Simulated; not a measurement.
# Th$_{2}$Fe$_{2}$Si$_{2}$C: single-point calculation (part 1 of 3)

System: Th$_{2}$Fe$_{2}$Si$_{2}$C (C2/m, 7 atoms in the cell).
Method: DFT PBE, scalar-relativistic, plane waves, PAW, spin-polarised.

The structure derives from a Materials Project entry.

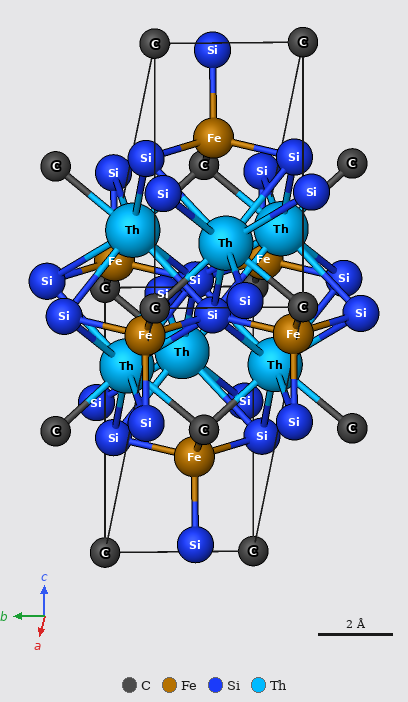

The structure as given in the input (ball-and-stick view of the cell 2 times as large as that of the calculation, set on its symmetry axes, seen at an oblique angle; bonded neighbours outside the cell are drawn too).

### Input
```yaml
crystal:
  lattice:
    - [5.6105871267, -2.055003776, 0.0]
    - [5.6105871267, 2.055003776, 0.0]
    - [-4.667378733, 0.0, 5.5622058301]
  atoms:
    - { symbol: C, position: [0.0, 0.0, 0.0] }
    - { symbol: Fe, position: [0.806076, 0.806076, 0.922865], spin: 2.5 }
    - { symbol: Fe, position: [0.193924, 0.193924, 0.077135], spin: -2.5 }
    - { symbol: Si, position: [0.827921, 0.827921, 0.27519] }
    - { symbol: Si, position: [0.172079, 0.172079, 0.72481] }
    - { symbol: Th, position: [0.440735, 0.440735, 0.701652] }
    - { symbol: Th, position: [0.559265, 0.559265, 0.298348] }
basis:
  ecutwfc: 420
  ecutrho_ratio: 4
kpoints:
  mp_grid: { grid: [6, 6, 4] }
hamiltonian:
  xc: pbe
scf:
  occupations: { method: gaussian, width: 0.05 }
output:
  forces: true
  stress: true
  eigenvalues: true
  populations: true
magnetization:
  spin_polarized: true
```

Machine: 8 threads of Arm Neoverse V2, 24 GiB of memory available, shared host.

Command:
```bash
dft run input.yaml --threads 8 --pin off --max-ram 12288MiB --backend cpu --events-out ev --progress --plain --runs-dir out
```

### Log
```
Th: projections on atomic orbitals take those of the free atom [Xe 4f14 5d10] 5f0 6s2 6p6 6d2 7s2, of charge +0.00 (hamiltonian.pseudopotentials.projection_atoms); the dataset's partial waves leave at most 9.8e-5 of an orbital's norm unspanned inside its sphere
Engine: dft, aarch64-unknown-linux-gnu
Pseudopotentials: kind: paw
Pseudopotential: C, paw, valence charge 4, recommended cutoff 420 eV (normal), C.paw
Pseudopotential: Fe, paw, valence charge 16, recommended cutoff 420 eV (normal), Fe.paw
Pseudopotential: Si, paw, valence charge 4, recommended cutoff 420 eV (normal), Si.paw
Pseudopotential: Th, paw, valence charge 12, recommended cutoff 420 eV (normal), Th.paw
Functional definition: PBE
  parameter kappa = 0.804
  parameter beta = 0.06672455060314922
  exchange = pbe_x(kappa = kappa, mu = beta*pi^2/3)
  correlation = pbe_c(beta = beta)
Crystal: 7 atoms, lattice volume = 128.262 Å³
Basis set: ecut = 420 eV, 2457 PW (Γ), exchange–correlation on 80×80×100 points (8 copies of the dense FFT grid, shifted against one another)
Bands: 44, of which v1, the nominal top of the filled ones, is band 34 counted from 1 (33 counted from 0)
Symmetry: 2 space group operations
Space group: Cm (ITA 8), of the structure as read, at distance tolerance 5.0e-5 Å
Magnetic group: BNS 12.60 (UNI 67), of the structure as read, at distance tolerance 5.0e-5 Å
k-points: 47 of 144 (time reversal used)
Non-local potential: C, projectors of the file, l = 0: 2, l = 1: 2, l = 2: 1
Non-local potential: Fe, projectors of the file, l = 0: 3, l = 1: 2, l = 2: 3, l = 3: 1
Non-local potential: Si, projectors of the file, l = 0: 2, l = 1: 2, l = 2: 2
Non-local potential: Th, projectors of the file, l = 0: 3, l = 1: 2, l = 2: 2, l = 3: 3
PAW form: soft (Blöchl's): semilocal exchange-correlation on the pseudo side does not see the compensation charge
PAW one-centre angular grid: C, 110 points (default); XC on 64 Gauss nodes
PAW one-centre angular grid: Fe, 590 points (default); XC on 64 Gauss nodes
PAW one-centre angular grid: Si, 110 points (default); XC on 64 Gauss nodes
PAW one-centre angular grid: Th, 590 points (default); XC on 64 Gauss nodes
Initial density: superposition of atomic densities (chi_scale 0.1, normalization cell, long waves kept (reshape's long-wave potential 0.02 eV rms))
Starting moments: Σ|m| = 5 μB on 2 of 7 sites
Starting magnetic order: antiferromagnet; an inversion exchanges its spin sublattices: spin-degenerate at every k-point
Initial wavefunctions: pseudopotential atomic-orbital guess
Functional: x = pbe(κ = 0.804, μ = 0.2195149727645171), c = pbe(β = 0.06672455060314922)
SCF iter   1: F=—  HF=-36958.295498 eV  |F-HF|=—  |Δ(HF+E_count)|=         —  Δρ=7.67e-2 (↑7.67e-2 ↓7.67e-2)  dr2=1.64e1  dr2_m=2.43e0  M=0.000 μB ∫|m|=3.305 μB  β_m=0.30  ethr=3.10e-3  ⟨swp⟩=5.9  Hψ=16699  notcnv=0  defer=4
Mixer restart at iter 1: flushing history
preconditioner: auto → Kerker (q_TF=auto, 2.454 Å⁻¹)  [metal: Δε(μ)=0.013 eV  Ē_g=8.550 eV  σ=0.050 eV  W_gap=0.15  n_scr=40 (ndim 8)  ℏωp=22.7 eV  f_vac=0.000  D(μ)=6.51/eV (n_scr^D=54)]
spin=Collinear: Kerker preconditioning applied to the charge; magnetization (m = ρ↑ − ρ↓) channel mixes plain (no charge-response kernel on spin).
SCF iter   2: F=—  HF=-36952.441655 eV  |F-HF|=—  |Δ(HF+E_count)|=    5.85e0  Δρ=2.42e-2 (↑2.42e-2 ↓2.42e-2)  dr2=8.01e-1  dr2_m=5.09e-1  M=-0.000 μB ∫|m|=3.636 μB  β_m=0.32  ethr=3.10e-3  ⟨swp⟩=4.0  Hψ=10540  notcnv=0  defer=378
SCF iter   3: F=—  HF=-36953.235363 eV  |F-HF|=—  |Δ(HF+E_count)|=   7.94e-1  Δρ=2.62e-2 (↑2.62e-2 ↓2.62e-2)  dr2=5.92e-1  dr2_m=6.96e-1  M=-0.000 μB ∫|m|=3.228 μB  β_m=0.66  ethr=1.18e-3  ⟨swp⟩=3.1  Hψ=6841  notcnv=0  defer=368
SCF iter   4: F=—  HF=-36954.427322 eV  |F-HF|=—  |Δ(HF+E_count)|=    1.19e0  Δρ=2.48e-2 (↑2.48e-2 ↓2.48e-2)  dr2=6.88e-1  dr2_m=6.57e-1  M=-0.000 μB ∫|m|=2.627 μB  β_m=0.42  ethr=8.71e-4  ⟨swp⟩=3.5  Hψ=6715  notcnv=0  defer=368
SCF iter   5: F=—  HF=-36954.804356 eV  |F-HF|=—  |Δ(HF+E_count)|=   3.77e-1  Δρ=1.51e-2 (↑1.51e-2 ↓1.51e-2)  dr2=9.72e-2  dr2_m=2.50e-1  M=-0.000 μB ∫|m|=2.154 μB  β_m=0.57  ethr=8.71e-4  ⟨swp⟩=3.4  Hψ=7891  notcnv=0  defer=294
SCF iter   6: F=—  HF=-36954.755444 eV  |F-HF|=—  |Δ(HF+E_count)|=   4.89e-2  Δρ=9.52e-3 (↑9.52e-3 ↓9.52e-3)  dr2=4.08e-1  dr2_m=1.23e-2  M=0.000 μB ∫|m|=1.273 μB  β_m=0.83  ethr=1.43e-4  ⟨swp⟩=5.0  Hψ=10753  notcnv=0  defer=294
SCF iter   7: F=—  HF=-36954.896570 eV  |F-HF|=—  |Δ(HF+E_count)|=   1.41e-1  Δρ=4.86e-3 (↑4.86e-3 ↓4.86e-3)  dr2=9.92e-3  dr2_m=2.49e-2  M=0.000 μB ∫|m|=1.330 μB  β_m=0.92  ethr=1.43e-4  ⟨swp⟩=4.0  Hψ=10514  notcnv=0  defer=314
SCF iter   8: F=—  HF=-36954.899986 eV  |F-HF|=—  |Δ(HF+E_count)|=   3.42e-3  Δρ=3.42e-3 (↑3.42e-3 ↓3.39e-3)  dr2=9.42e-3  dr2_m=1.22e-2  M=0.000 μB ∫|m|=1.092 μB  β_m=0.96  ethr=1.46e-5  ⟨swp⟩=2.6  Hψ=7767  notcnv=0  defer=314
SCF iter   9: F=—  HF=-36954.900707 eV  |F-HF|=—  |Δ(HF+E_count)|=   7.21e-4  Δρ=2.05e-3 (↑1.78e-3 ↓2.05e-3)  dr2=5.48e-3  dr2_m=3.08e-3  M=0.000 μB ∫|m|=0.687 μB  β_m=0.98  ethr=1.38e-5  ⟨swp⟩=3.0  Hψ=7989  notcnv=0  defer=314
SCF iter  10: F=—  HF=-36954.903522 eV  |F-HF|=—  |Δ(HF+E_count)|=   2.82e-3  Δρ=9.32e-4 (↑9.32e-4 ↓6.96e-4)  dr2=2.82e-3  dr2_m=9.46e-5  M=0.000 μB ∫|m|=0.246 μB  β_m=0.96  ethr=8.06e-6  ⟨swp⟩=2.7  Hψ=8295  notcnv=0  defer=314
SCF iter  11: F=—  HF=-36954.903815 eV  |F-HF|=—  |Δ(HF+E_count)|=   2.92e-4  Δρ=1.03e-3 (↑6.02e-4 ↓1.03e-3)  dr2=2.68e-3  dr2_m=9.09e-5  M=0.001 μB ∫|m|=0.224 μB  β_m=0.74  ethr=4.15e-6  ⟨swp⟩=2.1  Hψ=7839  notcnv=0  defer=314
SCF iter  12: F=—  HF=-36954.903885 eV  |F-HF|=—  |Δ(HF+E_count)|=   6.98e-5  Δρ=3.47e-4 (↑2.17e-4 ↓3.47e-4)  dr2=2.66e-4  dr2_m=3.35e-5  M=0.001 μB ∫|m|=0.144 μB  β_m=0.85  ethr=3.95e-6  ⟨swp⟩=1.6  Hψ=5032  notcnv=0  defer=314
SCF iter  13: F=—  HF=-36954.903966 eV  |F-HF|=—  |Δ(HF+E_count)|=   8.11e-5  Δρ=1.47e-4 (↑1.28e-4 ↓1.47e-4)  dr2=5.86e-5  dr2_m=7.13e-6  M=0.001 μB ∫|m|=0.057 μB  β_m=0.89  ethr=3.91e-7  ⟨swp⟩=2.5  Hψ=7330  notcnv=0  defer=314
SCF iter  14: F=—  HF=-36954.903974 eV  |F-HF|=—  |Δ(HF+E_count)|=   8.21e-6  Δρ=4.58e-5 (↑3.89e-5 ↓4.58e-5)  dr2=3.56e-6  dr2_m=1.45e-6  M=0.001 μB ∫|m|=0.028 μB  β_m=0.94  ethr=8.61e-8  ⟨swp⟩=2.0  Hψ=6518  notcnv=0  defer=314
SCF iter  15: F=—  HF=-36954.903979 eV  |F-HF|=—  |Δ(HF+E_count)|=   4.74e-6  Δρ=2.27e-5 (↑2.27e-5 ↓1.63e-5)  dr2=2.59e-7  dr2_m=4.07e-7  M=0.001 μB ∫|m|=0.012 μB  β_m=0.97  ethr=5.24e-9  ⟨swp⟩=3.0  Hψ=7811  notcnv=0  defer=314
SCF iter  16: F=—  HF=-36954.903980 eV  |F-HF|=—  |Δ(HF+E_count)|=   9.50e-7  Δρ=8.52e-6 (↑8.52e-6 ↓5.32e-6)  dr2=1.28e-7  dr2_m=2.73e-8  M=0.001 μB ∫|m|=0.003 μB  β_m=0.99  ethr=3.81e-10  ⟨swp⟩=3.0  Hψ=8759  notcnv=0  defer=314
SCF iter  17: F=—  HF=-36954.903980 eV  |F-HF|=—  |Δ(HF+E_count)|=   7.61e-8  Δρ=4.37e-6 (↑1.99e-6 ↓4.37e-6)  dr2=1.39e-8  dr2_m=1.03e-8  M=0.001 μB ∫|m|=0.001 μB  β_m=0.99  ethr=1.89e-10  ⟨swp⟩=2.7  Hψ=7441  notcnv=0  defer=314
SCF iter  18: F=—  HF=-36954.903980 eV  |F-HF|=—  |Δ(HF+E_count)|=   7.49e-9  Δρ=3.73e-6 (↑3.73e-6 ↓3.05e-6)  dr2=6.29e-9  dr2_m=1.22e-8  M=0.001 μB ∫|m|=0.002 μB  β_m=1.00  ethr=2.04e-11  ⟨swp⟩=2.5  Hψ=7337  notcnv=0  defer=314
SCF iter  19: F=—  HF=-36954.903980 eV  |F-HF|=—  |Δ(HF+E_count)|=   5.18e-9  Δρ=4.46e-6 (↑3.30e-6 ↓4.46e-6)  dr2=3.97e-9  dr2_m=1.72e-8  M=0.002 μB ∫|m|=0.002 μB  β_m=1.00  ethr=9.25e-12  ⟨swp⟩=2.5  Hψ=7570  notcnv=0  defer=314
SCF iter  20: F=-36954.903980 eV  HF=-36954.903980 eV  |F-HF|=7.69e-9  |Δ(HF+E_count)|=   3.33e-9  Δρ=7.15e-6 (↑4.85e-6 ↓7.15e-6)  dr2=8.94e-9  dr2_m=4.20e-8  M=0.002 μB ∫|m|=0.003 μB  β_m=1.00  ethr=5.84e-12  ⟨swp⟩=3.1  Hψ=8810  notcnv=0  defer=314  recentre
SCF iter  21: F=-36954.903980 eV  HF=-36954.903980 eV  |F-HF|=2.42e-9  |Δ(HF+E_count)|=   3.49e-9  Δρ=4.67e-6 (↑4.64e-6 ↓4.67e-6)  dr2=1.19e-9  dr2_m=2.52e-8  M=0.002 μB ∫|m|=0.002 μB  β_m=1.00  ethr=5.84e-12  ⟨swp⟩=3.0  Hψ=8782  notcnv=0  defer=314
SCF iter  22: F=-36954.903980 eV  HF=-36954.903980 eV  |F-HF|=2.45e-9  |Δ(HF+E_count)|=   1.79e-8  Δρ=6.28e-6 (↑6.28e-6 ↓6.15e-6)  dr2=8.65e-11  dr2_m=4.54e-8  M=0.003 μB ∫|m|=0.003 μB  β_m=1.00  ethr=1.75e-12  ⟨swp⟩=3.0  Hψ=8741  notcnv=0  defer=314
SCF iter  23: F=-36954.903980 eV  HF=-36954.903980 eV  |F-HF|=4.51e-9  |Δ(HF+E_count)|=   3.10e-8  Δρ=8.41e-6 (↑8.41e-6 ↓8.13e-6)  dr2=2.69e-10  dr2_m=8.04e-8  M=0.004 μB ∫|m|=0.004 μB  β_m=1.00  ethr=1.00e-12  ⟨swp⟩=3.0  Hψ=8980  notcnv=0  defer=314
SCF iter  24: F=-36954.903980 eV  HF=-36954.903980 eV  |F-HF|=7.42e-9  |Δ(HF+E_count)|=   5.33e-8  Δρ=1.10e-5 (↑1.09e-5 ↓1.10e-5)  dr2=1.86e-11  dr2_m=1.41e-7  M=0.005 μB ∫|m|=0.005 μB  β_m=1.00  ethr=1.00e-12  ⟨swp⟩=3.3  Hψ=9068  notcnv=0  defer=314
SCF iter  25: F=-36954.903980 eV  HF=-36954.903980 eV  |F-HF|=1.39e-8  |Δ(HF+E_count)|=   9.83e-8  Δρ=1.48e-5 (↑1.46e-5 ↓1.48e-5)  dr2=5.70e-10  dr2_m=2.53e-7  M=0.006 μB ∫|m|=0.007 μB  β_m=0.94  ethr=1.00e-12  ⟨swp⟩=4.4  Hψ=10678  notcnv=0  defer=314
SCF iter  26: F=-36954.903980 eV  HF=-36954.903980 eV  |F-HF|=2.47e-8  |Δ(HF+E_count)|=   1.83e-7  Δρ=2.00e-5 (↑1.97e-5 ↓2.00e-5)  dr2=4.80e-10  dr2_m=4.62e-7  M=0.009 μB ∫|m|=0.010 μB  β_m=0.75  ethr=1.00e-12  ⟨swp⟩=4.0  Hψ=11014  notcnv=0  defer=314
SCF iter  27: F=-36954.903980 eV  HF=-36954.903980 eV  |F-HF|=4.51e-8  |Δ(HF+E_count)|=   3.46e-7  Δρ=2.71e-5 (↑2.71e-5 ↓2.68e-5)  dr2=2.36e-10  dr2_m=8.56e-7  M=0.012 μB ∫|m|=0.013 μB  β_m=0.70  ethr=1.00e-12  ⟨swp⟩=4.0  Hψ=11043  notcnv=0  defer=314
SCF iter  28: F=-36954.903981 eV  HF=-36954.903981 eV  |F-HF|=8.73e-8  |Δ(HF+E_count)|=   6.88e-7  Δρ=3.76e-5 (↑3.76e-5 ↓3.70e-5)  dr2=1.38e-9  dr2_m=1.64e-6  M=0.017 μB ∫|m|=0.018 μB  β_m=0.85  ethr=1.00e-12  ⟨swp⟩=4.0  Hψ=11732  notcnv=0  defer=314
SCF iter  29: F=-36954.903982 eV  HF=-36954.903983 eV  |F-HF|=1.66e-7  |Δ(HF+E_count)|=         —  Δρ=5.20e-5 (↑5.20e-5 ↓5.18e-5)  dr2=4.09e-10  dr2_m=3.17e-6  M=0.023 μB ∫|m|=0.026 μB  β_m=0.85  ethr=1.00e-12  ⟨swp⟩=4.2  Hψ=12250  notcnv=0  defer=314
Mixer restart at iter 29: flushing history
SCF iter  30: F=—  HF=-36954.903983 eV  |F-HF|=—  |Δ(HF+E_count)|=   6.55e-7  Δρ=5.81e-5 (↑5.72e-5 ↓5.81e-5)  dr2=2.16e-9  dr2_m=3.91e-6  M=0.026 μB ∫|m|=0.029 μB  β_m=0.92  ethr=1.00e-12  ⟨swp⟩=4.0  Hψ=11041  notcnv=0  defer=314
SCF iter  31: F=-36954.903983 eV  HF=-36954.903984 eV  |F-HF|=2.98e-7  |Δ(HF+E_count)|=   3.49e-7  Δρ=6.30e-5 (↑6.30e-5 ↓5.80e-5)  dr2=7.94e-8  dr2_m=4.29e-6  M=0.027 μB ∫|m|=0.030 μB  β_m=0.59  ethr=1.00e-12  ⟨swp⟩=3.7  Hψ=9801  notcnv=0  defer=314
SCF iter  32: F=-36954.903984 eV  HF=-36954.903984 eV  |F-HF|=2.74e-7  |Δ(HF+E_count)|=   4.98e-7  Δρ=6.59e-5 (↑6.59e-5 ↓6.28e-5)  dr2=2.11e-8  dr2_m=4.86e-6  M=0.029 μB ∫|m|=0.032 μB  β_m=0.79  ethr=1.00e-12  ⟨swp⟩=4.3  Hψ=10663  notcnv=0  defer=314
SCF iter  33: F=-36954.903984 eV  HF=-36954.903985 eV  |F-HF|=3.05e-7  |Δ(HF+E_count)|=   7.75e-7  Δρ=7.06e-5 (↑7.06e-5 ↓6.92e-5)  dr2=4.81e-9  dr2_m=5.74e-6  M=0.031 μB ∫|m|=0.035 μB  β_m=0.90  ethr=1.00e-12  ⟨swp⟩=4.0  Hψ=11018  notcnv=0  defer=314
SCF iter  34: F=-36954.903986 eV  HF=-36954.903986 eV  |F-HF|=3.91e-7  |Δ(HF+E_count)|=   1.23e-6  Δρ=7.94e-5 (↑7.94e-5 ↓7.62e-5)  dr2=1.72e-8  dr2_m=7.12e-6  M=0.035 μB ∫|m|=0.039 μB  β_m=0.95  ethr=1.00e-12  ⟨swp⟩=4.1  Hψ=11377  notcnv=0  defer=314
SCF iter  35: F=-36954.903988 eV  HF=-36954.903988 eV  |F-HF|=4.90e-7  |Δ(HF+E_count)|=         —  Δρ=8.96e-5 (↑8.96e-5 ↓8.90e-5)  dr2=5.44e-10  dr2_m=9.37e-6  M=0.040 μB ∫|m|=0.044 μB  β_m=0.95  ethr=1.00e-12  ⟨swp⟩=4.1  Hψ=12560  notcnv=0  defer=314
Mixer restart at iter 35: flushing history
SCF iter  36: F=—  HF=-36954.903990 eV  |F-HF|=—  |Δ(HF+E_count)|=         —  Δρ=1.01e-4 (↑9.96e-5 ↓1.01e-4)  dr2=3.04e-9  dr2_m=1.18e-5  M=0.045 μB ∫|m|=0.050 μB  β_m=0.95  ethr=1.00e-12  ⟨swp⟩=4.1  Hψ=12433  notcnv=0  defer=314
Mixer restart at iter 36: flushing history
SCF iter  37: F=—  HF=-36954.903993 eV  |F-HF|=—  |Δ(HF+E_count)|=         —  Δρ=1.14e-4 (↑1.14e-4 ↓1.11e-4)  dr2=3.19e-8  dr2_m=1.49e-5  M=0.050 μB ∫|m|=0.056 μB  β_m=0.95  ethr=1.00e-12  ⟨swp⟩=4.1  Hψ=12331  notcnv=0  defer=314
Mixer restart at iter 37: flushing history
SCF iter  38: F=—  HF=-36954.903996 eV  |F-HF|=—  |Δ(HF+E_count)|=         —  Δρ=1.31e-4 (↑1.21e-4 ↓1.31e-4)  dr2=3.66e-7  dr2_m=1.86e-5  M=0.056 μB ∫|m|=0.063 μB  β_m=0.95  ethr=1.00e-12  ⟨swp⟩=4.4  Hψ=12407  notcnv=0  defer=314
Mixer restart at iter 38: flushing history
SCF iter  39: F=—  HF=-36954.904001 eV  |F-HF|=—  |Δ(HF+E_count)|=         —  Δρ=1.56e-4 (↑1.56e-4 ↓1.31e-4)  dr2=2.40e-6  dr2_m=2.36e-5  M=0.063 μB ∫|m|=0.071 μB  β_m=0.95  ethr=1.00e-12  ⟨swp⟩=5.0  Hψ=13035  notcnv=0  defer=314
Mixer restart at iter 39: flushing history
SCF iter  40: F=—  HF=-36954.904006 eV  |F-HF|=—  |Δ(HF+E_count)|=         —  Δρ=1.94e-4 (↑1.36e-4 ↓1.94e-4)  dr2=1.56e-5  dr2_m=2.83e-5  M=0.071 μB ∫|m|=0.079 μB  β_m=0.95  ethr=1.00e-12  ⟨swp⟩=5.2  Hψ=13820  notcnv=0  defer=314
Mixer restart at iter 40: flushing history
SCF iter  41: F=—  HF=-36954.904015 eV  |F-HF|=—  |Δ(HF+E_count)|=         —  Δρ=2.99e-4 (↑2.99e-4 ↓1.71e-4)  dr2=1.07e-4  dr2_m=3.84e-5  M=0.080 μB ∫|m|=0.089 μB  β_m=0.95  ethr=1.00e-12  ⟨swp⟩=6.6  Hψ=16733  notcnv=0  defer=314
Mixer restart at iter 41: flushing history
SCF iter  42: F=—  HF=-36954.904031 eV  |F-HF|=—  |Δ(HF+E_count)|=   1.64e-5  Δρ=5.18e-4 (↑3.78e-4 ↓5.18e-4)  dr2=6.89e-4  dr2_m=3.84e-5  M=0.089 μB ∫|m|=0.099 μB  β_m=0.53  ethr=1.00e-12  ⟨swp⟩=7.0  Hψ=18128  notcnv=0  defer=314  recentre
SCF iter  43: F=—  HF=-36954.904020 eV  |F-HF|=—  |Δ(HF+E_count)|=   1.12e-5  Δρ=3.26e-4 (↑3.26e-4 ↓1.92e-4)  dr2=1.73e-4  dr2_m=3.36e-5  M=0.085 μB ∫|m|=0.095 μB  β_m=0.04  ethr=1.00e-12  ⟨swp⟩=7.0  Hψ=18735  notcnv=0  defer=314
SCF iter  44: F=—  HF=-36954.904022 eV  |F-HF|=—  |Δ(HF+E_count)|=   1.89e-6  Δρ=2.38e-4 (↑2.38e-4 ↓1.73e-4)  dr2=1.30e-5  dr2_m=4.70e-5  M=0.090 μB ∫|m|=0.100 μB  β_m=0.41  ethr=1.00e-12  ⟨swp⟩=6.1  Hψ=15100  notcnv=0  defer=314
SCF iter  45: F=-36954.904027 eV  HF=-36954.904030 eV  |F-HF|=3.18e-6  |Δ(HF+E_count)|=         —  Δρ=2.20e-4 (↑2.20e-4 ↓2.13e-4)  dr2=1.32e-7  dr2_m=5.49e-5  M=0.098 μB ∫|m|=0.110 μB  β_m=0.41  ethr=1.00e-12  ⟨swp⟩=5.1  Hψ=13639  notcnv=0  defer=314
Mixer restart at iter 45: flushing history
SCF iter  46: F=—  HF=-36954.904035 eV  |F-HF|=—  |Δ(HF+E_count)|=         —  Δρ=2.28e-4 (↑2.22e-4 ↓2.28e-4)  dr2=2.44e-7  dr2_m=5.96e-5  M=0.103 μB ∫|m|=0.116 μB  β_m=0.41  ethr=1.00e-12  ⟨swp⟩=4.2  Hψ=12294  notcnv=0  defer=314
Mixer restart at iter 46: flushing history
```

The PBE single point behind this (7 atoms in its input) took 2.3 min of wall time on 8 threads of Arm Neoverse V2. The machine was shared, so the time is rough. The program was a development build.
